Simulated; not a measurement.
## LiBr (Fm-3m): phonons and vibrational spectra

Wanted: phonon frequencies of LiBr (Fm-3m) and what follows from them.

Method: DFT LDA, scalar-relativistic, plane waves, PAW; PAW set soft_1.

### Step 1. Starting point

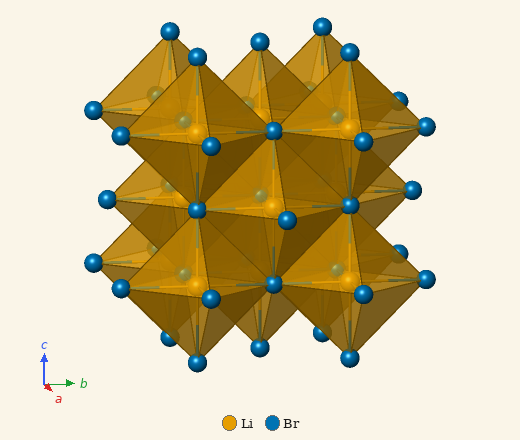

Start, viewed slightly off an axis; lithium orange, bromine blue. This picture shows the conventional cell, with its axes. Some periodic images of atoms are drawn too.

### Step 2. Bringing the structure to rest, k-mesh 6×6×6

The cell and atoms are relaxed, since residual forces and stress would shift the frequencies.

The input, input.yaml:

```yaml
crystal:
  lattice:
    - [0.0, 2.75065, 2.75065]
    - [2.75065, 0.0, 2.75065]
    - [2.75065, 2.75065, 0.0]
  atoms:
    - { symbol: Li, position: [0.0, 0.0, 0.0] }
    - { symbol: Br, position: [0.5, 0.5, 0.5] }
kpoints:
  mp_grid: { grid: [6, 6, 6] }
hamiltonian:
  xc: lda
  pseudopotentials: { kind: paw, paw: { folder: soft_1 }, xc_functional: pbe }
scf:
  occupations: { method: gaussian, width: 0.02 }
output:
  forces: true
  stress: true
  eigenvalues: true
  write_density: true
  write_potential: true
  elf: true
  volumetric_format: npy
relax:
  adjacent_minimum: "off"
  f_tol: 0.005
  max_steps: 80
  cell: { stress_tol: 0.05 }
```

Launch:

```bash
$ dft run input.yaml --threads 4 --pin off --max-ram 10240MiB --backend cpu --events-out ev --progress --plain --runs-dir out
```

Numbers of over 12 decimals in the logs are rounded to 6 here.

Log:

```text
Engine: dft, aarch64-unknown-linux-gnu
Pseudopotentials: kind: paw
Pseudopotential: Li, paw, valence charge 3, recommended cutoff 420 eV (normal), soft_1/Li.paw
Pseudopotential: Br, paw, valence charge 7, recommended cutoff 420 eV (normal), soft_1/Br.paw
Functional definition: SPW92
  exchange = slater_x
  correlation = pw_c
Crystal: 2 atoms, lattice volume = 41.623 Å³
Basis set: ecut = 420 eV, 869 PW (Γ)
Bands: 9, of which v1, the nominal top of the filled ones, is band 5 counted from 1 (4 counted from 0)
Symmetry: 48 space group operations
Space group: Fm-3m (ITA 225), of the structure as read, at distance tolerance 3.5e-5 Å
k-points: 16 of 216
Non-local potential: Li, projectors of the file, l = 0: 3, l = 1: 2, l = 2: 1
Non-local potential: Br, projectors of the file, l = 0: 2, l = 1: 2, l = 2: 2
PAW form: soft (Blöchl's): semilocal exchange-correlation on the pseudo side does not see the compensation charge
PAW frozen core: Br, regenerated for the run's functional, and the local potential with it (the file was generated under x = pbe(κ = 0.804, μ = 0.219515), c = pbe(β = 0.066725))
PAW one-centre angular grid: Li, 110 points (default); XC on 64 Gauss nodes
PAW one-centre angular grid: Br, 110 points (default); XC on 64 Gauss nodes
Initial density: superposition of atomic densities (chi_scale 0.1, normalization cell, long waves kept (reshape's long-wave potential 0.00 eV rms))
Initial wavefunctions: pseudopotential atomic-orbital guess
Functional: x = slater, c = lda
SCF iter   1: F=—  HF=-2898.678383 eV  |F-HF|=—  |Δ(HF+E_count)|=         —  Δρ=2.18e-2  dr2=1.57e-1  ethr=3.10e-3  ⟨swp⟩=5.0  Hψ=944  notcnv=0
preconditioner: auto → none  [insulator: Δε(μ)=4.430 eV  Ē_g=12.544 eV  σ=0.020 eV  W_gap=1.00  n_scr=8 (ndim 8)  ℏωp=16.3 eV  f_vac=0.000  D(μ)=0.00/eV (n_scr^D=0)  ε∞_Penn≈2.7]
SCF iter   2: F=—  HF=-2898.652008 eV  |F-HF|=—  |Δ(HF+E_count)|=   2.64e-2  Δρ=1.03e-2  dr2=3.12e-2  ethr=1.57e-3  ⟨swp⟩=2.0  Hψ=333  notcnv=0
SCF iter   3: F=—  HF=-2898.648249 eV  |F-HF|=—  |Δ(HF+E_count)|=   3.76e-3  Δρ=1.74e-3  dr2=1.46e-3  ethr=3.12e-4  ⟨swp⟩=3.0  Hψ=288  notcnv=0
SCF iter   4: F=—  HF=-2898.647819 eV  |F-HF|=—  |Δ(HF+E_count)|=   4.30e-4  Δρ=1.87e-4  dr2=1.22e-5  ethr=1.46e-5  ⟨swp⟩=2.4  Hψ=262  notcnv=0
SCF iter   5: F=—  HF=-2898.647835 eV  |F-HF|=—  |Δ(HF+E_count)|=   1.58e-5  Δρ=1.32e-5  dr2=4.35e-8  ethr=1.00e-9  ⟨swp⟩=6.9  Hψ=960  notcnv=0
SCF iter   6: F=-2898.647835 eV  HF=-2898.647835 eV  |F-HF|=1.56e-10  |Δ(HF+E_count)|=   5.13e-8  Δρ=1.22e-6  dr2=1.83e-10  ethr=4.35e-10  ⟨swp⟩=5.2  Hψ=700  notcnv=0
SCF 1 converged in 6 iterations: F = -2898.647835 eV  dr2 = 1.83e-10
  greatest PAW one-centre occupation: 1.000 electrons in one spin orbital (limit 2), on the Li atom at site 0 (counted from 0), in its partial waves of l = 0
relax step   1: F+E_penalty+E_count = -2898.64783500 eV  Δ(F+E_penalty+E_count) = +0.000e0 eV  max|allowed force component| = 1.854e-29 eV/Å  Δτ_max = 0.0000 Å  P = -2.788 GPa  Ω = 41.623 Å³  (6 SCF iters, dr2 threshold 1.00e-7 eV, accepted)
Crystal: 2 atoms, lattice volume = 37.386 Å³
Basis set: ecut = 420 eV, 725 PW (Γ)
Initial density: handed on by an earlier stage of this run
Initial wavefunctions: those handed on with the density
iter 1 solved again at ethr=2.56e-5 eV; its pass at ethr=3.10e-3 eV (dr2=2.56e-3 eV) is discarded
SCF iter   1: F=—  HF=-2898.689460 eV  |F-HF|=—  |Δ(HF+E_count)|=         —  Δρ=2.15e-3  dr2=2.58e-3  ethr=2.56e-5  ⟨swp⟩=1.6  Hψ=1308  notcnv=0
preconditioner: auto → none  [insulator: Δε(μ)=5.129 eV  Ē_g=13.265 eV  σ=0.020 eV  W_gap=1.00  n_scr=8 (ndim 8)  ℏωp=17.2 eV  f_vac=0.001  D(μ)=0.00/eV (n_scr^D=0)  ε∞_Penn≈2.7]
SCF iter   2: F=—  HF=-2898.688467 eV  |F-HF|=—  |Δ(HF+E_count)|=   9.93e-4  Δρ=1.02e-3  dr2=4.90e-4  ethr=2.56e-5  ⟨swp⟩=2.0  Hψ=203  notcnv=0
SCF iter   3: F=—  HF=-2898.688283 eV  |F-HF|=—  |Δ(HF+E_count)|=   1.84e-4  Δρ=1.53e-4  dr2=1.32e-5  ethr=4.90e-6  ⟨swp⟩=2.9  Hψ=220  notcnv=0
SCF iter   4: F=—  HF=-2898.688276 eV  |F-HF|=—  |Δ(HF+E_count)|=   7.00e-6  Δρ=2.73e-5  dr2=1.27e-7  ethr=2.00e-9  ⟨swp⟩=7.8  Hψ=1076  notcnv=0
SCF iter   5: F=-2898.688276 eV  HF=-2898.688276 eV  |F-HF|=7.69e-10  |Δ(HF+E_count)|=   3.53e-8  Δρ=3.09e-6  dr2=1.51e-9  ethr=1.27e-9  ⟨swp⟩=5.8  Hψ=739  notcnv=0
SCF 2 converged in 5 iterations: F = -2898.688276 eV  dr2 = 1.51e-9
relax step   2: F+E_penalty+E_count = -2898.68827582 eV  Δ(F+E_penalty+E_count) = -4.044e-2 eV  max|allowed force component| = 2.531e-30 eV/Å  Δτ_max = 0.0000 Å  P = +0.054 GPa  Ω = 37.386 Å³  energy of the carried Pulay correction = +4.596e-4 eV  (5 SCF iters, dr2 threshold 2.00e-7 eV, accepted)
Crystal: 2 atoms, lattice volume = 37.458 Å³
iter 1 solved again at ethr=8.09e-9 eV; its pass at ethr=3.10e-3 eV (dr2=8.09e-7 eV) is discarded
SCF iter   1: F=—  HF=-2898.688278 eV  |F-HF|=—  |Δ(HF+E_count)|=         —  Δρ=3.90e-5  dr2=8.12e-7  ethr=8.09e-9  ⟨swp⟩=3.1  Hψ=1178  notcnv=0
preconditioner: auto → none  [insulator: Δε(μ)=5.146 eV  Ē_g=13.279 eV  σ=0.020 eV  W_gap=1.00  n_scr=8 (ndim 8)  ℏωp=17.2 eV  f_vac=0.001  D(μ)=0.00/eV (n_scr^D=0)  ε∞_Penn≈2.7]
SCF iter   2: F=—  HF=-2898.688277 eV  |F-HF|=—  |Δ(HF+E_count)|=   3.16e-7  Δρ=1.85e-5  dr2=1.61e-7  ethr=8.09e-9  ⟨swp⟩=1.0  Hψ=144  notcnv=0
SCF iter   3: F=-2898.688277 eV  HF=-2898.688277 eV  |F-HF|=4.55e-9  |Δ(HF+E_count)|=   6.63e-8  Δρ=3.15e-6  dr2=5.84e-9  ethr=7.22e-11  ⟨swp⟩=5.8  Hψ=749  notcnv=0
SCF 3 converged in 3 iterations: F = -2898.688277 eV  dr2 = 5.84e-9
relax step   3: F+E_penalty+E_count = -2898.68827726 eV  Δ(F+E_penalty+E_count) = -1.439e-6 eV  max|allowed force component| = 2.038e-29 eV/Å  Δτ_max = 0.0000 Å  P = -0.011 GPa  Ω = 37.458 Å³  energy of the carried Pulay correction = +4.514e-4 eV  (3 SCF iters, dr2 threshold 7.22e-9 eV, accepted)
Initial wavefunctions: pseudopotential atomic-orbital guess (no wavefunctions were taken with the density)
iter 1 solved again at ethr=5.08e-6 eV; its pass at ethr=3.10e-3 eV (dr2=5.08e-4 eV) is discarded
SCF iter   1: F=—  HF=-2898.687859 eV  |F-HF|=—  |Δ(HF+E_count)|=         —  Δρ=8.32e-5  dr2=3.00e-7  ethr=5.08e-6  ⟨swp⟩=2.1  Hψ=1335  notcnv=0
eigensolver tolerance schedule: the retry pair's looser diagonalisation over-reported the residual by 1693.51 of it (diagonalisation noise at an unbounded share of the residual, at the tolerance the schedule requests for it); recorded, not acted on — ethr = c·dr2/N_el stays at c = 1.0e-1
SCF iter   2: F=—  HF=-2898.687858 eV  |F-HF|=—  |Δ(HF+E_count)|=   1.17e-6  Δρ=4.23e-5  dr2=7.34e-8  ethr=3.00e-9  ⟨swp⟩=2.3  Hψ=232  notcnv=0
SCF iter   3: F=—  HF=-2898.687858 eV  |F-HF|=—  |Δ(HF+E_count)|=   8.44e-8  Δρ=1.51e-6  dr2=1.09e-9  ethr=7.34e-10  ⟨swp⟩=1.1  Hψ=145  notcnv=0
SCF iter   4: F=-2898.687858 eV  HF=-2898.687858 eV  |F-HF|=1.14e-11  |Δ(HF+E_count)|=  3.26e-10  Δρ=3.54e-7  dr2=1.89e-11  ethr=1.00e-12  ⟨swp⟩=4.9  Hψ=691  notcnv=0
SCF 4 converged in 4 iterations: F = -2898.687858 eV  dr2 = 1.89e-11
relax step   4: F+E_penalty+E_count = -2898.68785784 eV  Δ(F+E_penalty+E_count) = +4.194e-4 eV  max|allowed force component| = 1.528e-29 eV/Å  Δτ_max = 0.0000 Å  P = -0.012 GPa  Ω = 37.458 Å³  stress off target by 1.17e-2 GPa  SCF on the basis re-selected at this cell (its energy is not comparable with the rows above)  (4 SCF iters)
basis re-selected at this cell: Δ(F+E_penalty+E_count) = +4.194e-4 eV, ΔP = -0.001 GPa vs the last step (what re-selecting the basis moved, of the pressure what is left beyond the Pulay correction that the steps carried, after the strain that the cell walked since its last selection, with what the two solves' SCF thresholds leave and, on support functions, any second-order correction that the steps lacked; it is no m [...]
SCF converged after 4 iterations
Free energy (F): -2898.687858 eV
Harris-Foulkes:  -2898.687858 eV  (|F-HF|=1.14e-11)
Internal energy: -2898.687858 eV  (E = F + TS)
E sigma→0 (E₀):  -2898.687858 eV
Fermi energy:    5.348403 eV
--- Per-component energies (eV) ---
  E_band       = -94.674624
  E_kinetic    = 149.983471
  E_local      = -281.241368  (includes V_loc(G=0)·N_el)
  E_nonlocal   = 33.944566
  E_hartree    = 74.003925
  E_xc         = -205.087071
  E_vxc        = -122.938087  (∫ρ·V_xc dr)
  E_paw        = -2247.982410  (= ΣΔE_a)
  E_vpaw       = -22.431360  (= ΣTr[D̂ρ^β])
  E_aug_tail   = 0.000260  (compensation charges beyond the density's cutoff)
  E_ewald      = -422.515741
  E_core_change = 0.206511  (= ΣΔE_core)
  E_smearing   = -0.000000  (= −TS)
  E_closure    = -0.000000  (closes the sum)
  Σ components = -2898.687858   (vs F -2898.687858, Δ=0.00e0)
--- Forces (eV/Å), atoms counted from 1 ---
  atom   1  Li    -0.00000000     0.00000000    -0.00000000
  atom   2  Br     0.00000000     0.00000000    -0.00000000
  max |Σ_I F_I| component: 2.83e-29 eV/Å
--- Stress (GPa, compression-positive) ---
       -0.011719      -0.000000      -0.000000
       -0.000000      -0.011719      -0.000000
       -0.000000      -0.000000      -0.011719
  P = ⅓ Tr σ = -0.0117 GPa (-0.117 kbar)
--- Band table (eV; the first three rows and the last of 16) ---
  k-point 0: bands = ["-40.4163", "-11.1114", "2.7755", "2.7755", "2.7755", "7.9212", "13.2353", "13.2353", "13.2353"]
  k-point 1: bands = ["-40.4157", "-10.9728", "1.6604", "2.6888", "2.6888", "8.6848", "12.3683", "12.7027", "12.7027"]
  k-point 2: bands = ["-40.4146", "-10.6690", "0.0469", "2.5327", "2.5327", "8.5136", "11.2233", "11.2233", "13.8390"]
  k-point 15: bands = ["-40.4134", "-10.2455", "-0.2905", "0.7116", "1.4015", "9.9716", "10.9667", "12.7293", "13.6956"]
--- Relaxed structure (3 steps of the walk, 3 accepted, 1 SCFs on fresh bases) ---
  F+E_penalty+E_count = -2898.68785784 eV   max|allowed force component| = 1.528e-29 eV/Å   (the final SCF, on the basis selected at the relaxed cell)
  cell:  # Å, volume = 37.4583 Å³
    - [0, 2.655662, 2.655662]
    - [2.655662, 0, 2.655662]
    - [2.655662, 2.655662, 0.0]
  atoms:
    - { symbol: Li, position: [0, 0, 0] }
    - { symbol: Br, position: [0.500000, 0.500000, 0.500000] }
```

Elapsed: 2 s, on 4 threads of Arm Neoverse V1, shared host; peak memory 0.28 GiB.

Step by step:

```csv
step,energy less that of the first step (eV),largest force component (eV/Å),pressure (GPa),volume (Å³)
1,0.0000,0.0000,-2.79,41.62
2,-0.0404,0.0000,0.05,37.39
3,-0.0404,0.0000,-0.01,37.46
4*,-0.0400,0.0000,-0.01,37.46
```

Relaxation steps marked * repeat the geometry before them on a plane-wave basis chosen anew for their cell, so energy and pressure can jump there.

The run keeps the 48 symmetry operations that it works with, so distortions that break them were not tested.

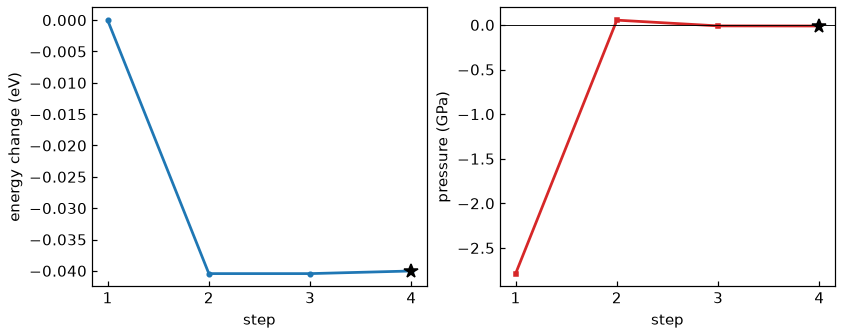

Energy and pressure along the relaxation. Stars mark steps on a basis chosen anew.

| conventional cell, symmetrised | before | after | change |
| --- | --- | --- | --- |
| a (Å) | 5.501 | 5.311 | -3.5 % |
| b (Å) | 5.501 | 5.311 | -3.5 % |
| c (Å) | 5.501 | 5.311 | -3.5 % |
| volume (Å³/atom) | 20.81 | 18.73 | -10.0 % |

Final coordinates:

```
Li Br
1.0
     0.00000    2.65566    2.65566
     2.65566    0.00000    2.65566
     2.65566    2.65566    0.00000
Li Br
1 1
Direct
  0.00000 0.00000 0.00000
  0.50000 0.50000 0.50000
```

Numbers from this step:

* pressure: -0.01172 GPa
* gap on the k-mesh: 5.146 eV
* volume per atom: 18.73 Å³
* direct gap on mesh: 5.146 eV

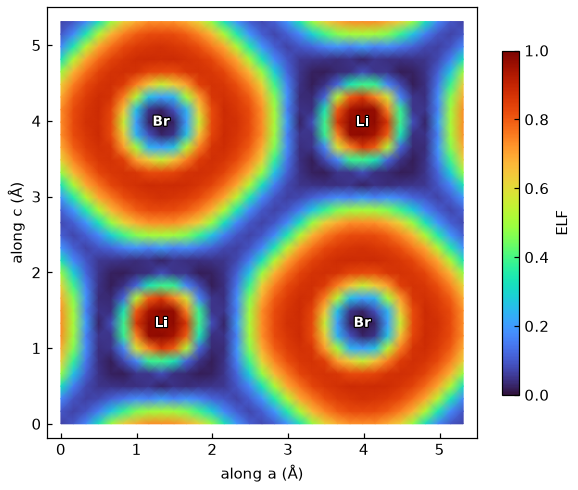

ELF in the ac plane of the conventional cell at fractional y = 0.000, with atoms of Li and Br within 0.2 Å of it. It is the smooth field of the valence electrons, not physical close to the nuclei. The map starts off the cell's origin, so that atoms lie inside it.

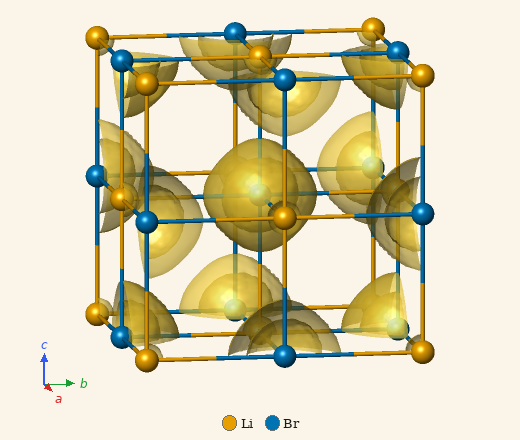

Surface of ELF = 0.85.

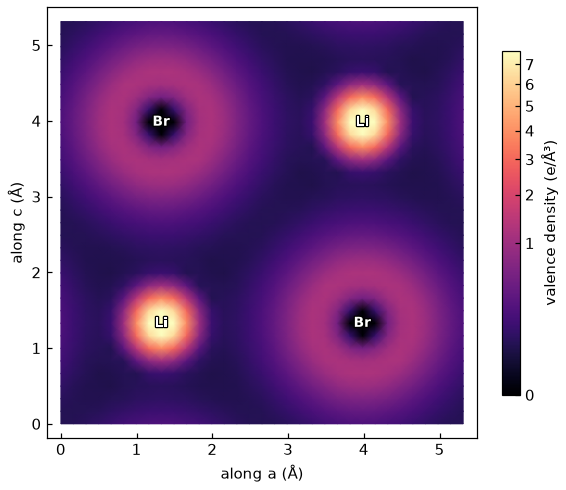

Valence density in the ac plane of the conventional cell at fractional y = 0.000, with atoms of Li and Br within 0.2 Å of it. It is the smooth field of the valence electrons, not physical close to the nuclei. The map starts off the cell's origin, so that atoms lie inside it. The colour scale is stretched toward low values.

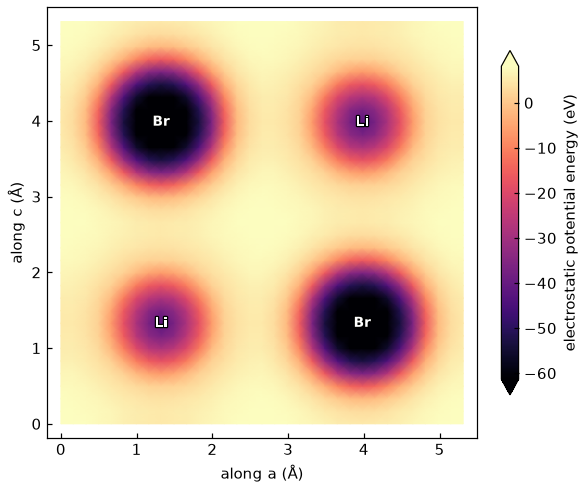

Electrostatic potential energy in the ac plane of the conventional cell at fractional y = 0.000, with atoms of Li and Br within 0.2 Å of it. With pseudopotentials it is smooth inside the atoms' cores, unlike the true potential. The map starts off the cell's origin, so that atoms lie inside it.

In this step the volume went from 20.81 to 18.73 Å³/atom.

### Step 3. Relaxation, k-mesh 8×8×8

The relaxation is repeated from its end, on the mesh and smearing that suit the cell and gap now reached.

input.yaml, the sections that differ from step 2:

```yaml
crystal:
  lattice:
    - [0.0, 2.65566245, 2.65566245]
    - [2.65566245, 0.0, 2.65566245]
    - [2.65566245, 2.65566245, 0.0]
  atoms:
    - { symbol: Li, position: [0.0, 0.0, 0.0] }
    - { symbol: Br, position: [0.5, 0.5, 0.5] }
kpoints:
  mp_grid: { grid: [8, 8, 8] }
# hamiltonian, scf, output, relax: as in step 2
```

Log:

```text
[...]
Crystal: 2 atoms, lattice volume = 37.458 Å³
Basis set: ecut = 420 eV, 725 PW (Γ)
Bands: 9, of which v1, the nominal top of the filled ones, is band 5 counted from 1 (4 counted from 0)
Symmetry: 48 space group operations
[...]
k-points: 29 of 512
[...]
P = ⅓ Tr σ = -0.0238 GPa (-0.238 kbar)
--- Band table (eV; the first three rows and the last of 29) ---
[...]
--- Relaxed structure (1 steps of the walk, 1 accepted, 1 SCFs on fresh bases) ---
[...]
cell:  # Å, volume = 37.4583 Å³
    - [0.0, 2.65566245, 2.65566245]
    - [2.65566245, 0.0, 2.65566245]
    - [2.65566245, 2.65566245, 0.0]
  atoms:
    - { symbol: Li, position: [0.0, 0.0, 0.0] }
    - { symbol: Br, position: [0.5, 0.5, 0.5] }
[key lines of the parts left out:]
SCF converged after 4 iterations
Free energy (F): -2898.688468 eV
Fermi energy:    5.347949 eV
```

Wall time 1.3 s (4 threads); peak memory 0.28 GiB; 3.3 s of CPU time.

Little changed from the start: no atom moved by 0.005 Å and no cell edge by 0.1 %.

Numbers from this step:

```yaml
pressure: -0.02375 GPa
```

In this step the volume went from 18.73 to 18.73 Å³/atom.

### Step 4. Tight relaxation

Phonons need a cell at rest on their own settings, so the relaxation is repeated with tight tolerances on forces and stress, using the mesh and the filling of the phonon run that follows.

input.yaml, the sections that differ from step 3:

```yaml
scf:
  occupations: { method: fixed }
output:
  forces: true
  stress: true
  eigenvalues: true
relax:
  adjacent_minimum: "off"
  f_tol: 0.001
  max_steps: 60
  cell: { stress_tol: 0.01 }
# crystal, kpoints, hamiltonian: as in step 3
```

Log:

```text
[...]
Crystal: 2 atoms, lattice volume = 37.458 Å³
Basis set: ecut = 420 eV, 725 PW (Γ)
Bands: 9, of which v1, the nominal top of the filled ones, is band 5 counted from 1 (4 counted from 0)
Symmetry: 48 space group operations
[...]
k-points: 29 of 512
[...]
P = ⅓ Tr σ = -0.0013 GPa (-0.013 kbar)
--- Band table (eV; the first three rows and the last of 29) ---
[...]
--- Relaxed structure (2 steps of the walk, 2 accepted, 1 SCFs on fresh bases) ---
[...]
cell:  # Å, volume = 37.4330 Å³
    - [0, 2.655064, 2.655064]
    - [2.655064, 0, 2.655064]
    - [2.655064, 2.655064, 0]
  atoms:
    - { symbol: Li, position: [0, 0, 0] }
    - { symbol: Br, position: [0.500000, 0.500000, 0.500000] }
[key lines of the parts left out:]
SCF converged after 4 iterations
Free energy (F): -2898.688471 eV
Fermi energy:    2.781554 eV
```

It took 1.3 s on 4 threads; peak memory 0.27 GiB; 3.7 s of CPU time.

Little changed from the start: no atom moved by 0.005 Å and no cell edge by 0.1 %.

This step gave:

| Quantity | Value |
| --- | --- |
| pressure | -0.001291 GPa |
| gap on the k-mesh | 5.150 eV |
| volume per atom | 18.72 Å³ |
| direct gap on mesh | 5.150 eV |

The forces vanish by symmetry and the pressure is -0.001 GPa, within the tolerances set. The cell now holds 18.72 Å³/atom.

[end of part 1 of 3]

[Logs are printed without paths, hosts, clocks, repeated set-up lines and the standing remarks that a program may print on its own settings, such as how far it seeks lower states.]

[Hosts, paths, dates, database ids (printed as entryN), source tags and the programs' standing remarks are cut or masked in the printed files.]
